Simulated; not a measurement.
This input was run:

```
crystal:
  lattice:
    - [4.2484265257, 0.0, 0.0]
    - [-2.1242132628, 3.6792452973, 0.0]
    - [0.0, 0.0, 23.6720643313]
  atoms:
    - { symbol: Ga, position: [0.6666666667, 0.3333333333, 0.3160737544] }
    - { symbol: Ga, position: [0.0, 0.0, 0.383354418] }
    - { symbol: Pt, position: [0.6666666667, 0.3333333333, 0.4295361002] }
    - { symbol: Ga, position: [0.3333333333, 0.6666666667, 0.4606886719] }
    - { symbol: Ga, position: [0.6666666667, 0.3333333333, 0.5393113283] }
    - { symbol: Pt, position: [0.3333333333, 0.6666666667, 0.5704638977] }
    - { symbol: Ga, position: [0.0, 0.0, 0.6166455857] }
    - { symbol: Ga, position: [0.3333333333, 0.6666666667, 0.6839262438] }
basis:
  ecutwfc: 420
kpoints:
  mp_grid: { grid: [9, 9, 1] }
  band_path:
    path:
      - [0.5, 0, 0]
      - [0, 0, 0]
      - [0.3333333333333, 0.3333333333333, 0]
      - [0.5, 0, 0]
    npoints: 12
hamiltonian:
  xc: pbe
scf:
  occupations: { method: gaussian, width: 0.1 }
  n_extra_bands: 44
output:
  forces: true
  eigenvalues: true
  populations: true
  fatbands: true
  write_density: true
  write_potential: true
  elf: true
  volumetric_format: npy
magnetization:
  noncollinear: true
  spin_orbit: true
efield:
  axis: 3
  dipole_correction: true
  ramp_width: 0.04
```

Launched with:
```bash
dft run input.yaml --threads 2 --pin off --max-ram 5632MiB --backend cpu --events-out ev --progress --plain --runs-dir out
```

What does the potential across the slab give for the work function?

The work function is 4.44 eV, the same on both faces. The two vacuum levels agree, so the slab has no net dipole along its normal. The outermost atoms are 8.7 Å apart, which leaves 15.0 Å of vacuum in a cell 23.7 Å high.

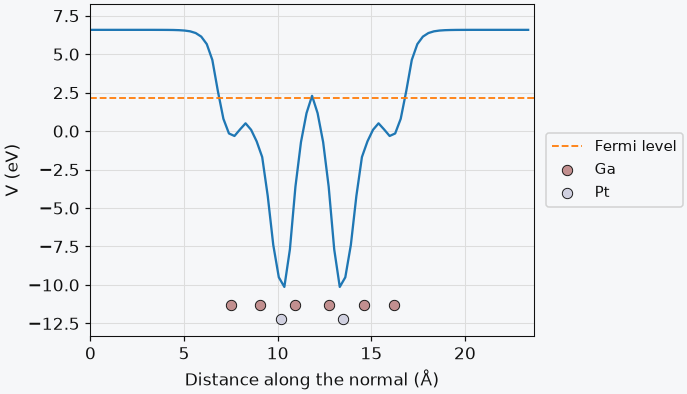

Plane-averaged electrostatic potential energy of an electron across the slab; circles at the bottom mark the heights of the atoms.

Cost: the PBE single point with spin-orbit coupling behind this (8 atoms in its input) took 15 min of wall time on 2 threads of Arm Neoverse V1, with a peak memory of 3.4 GiB. The host was shared, and the program was a development build.
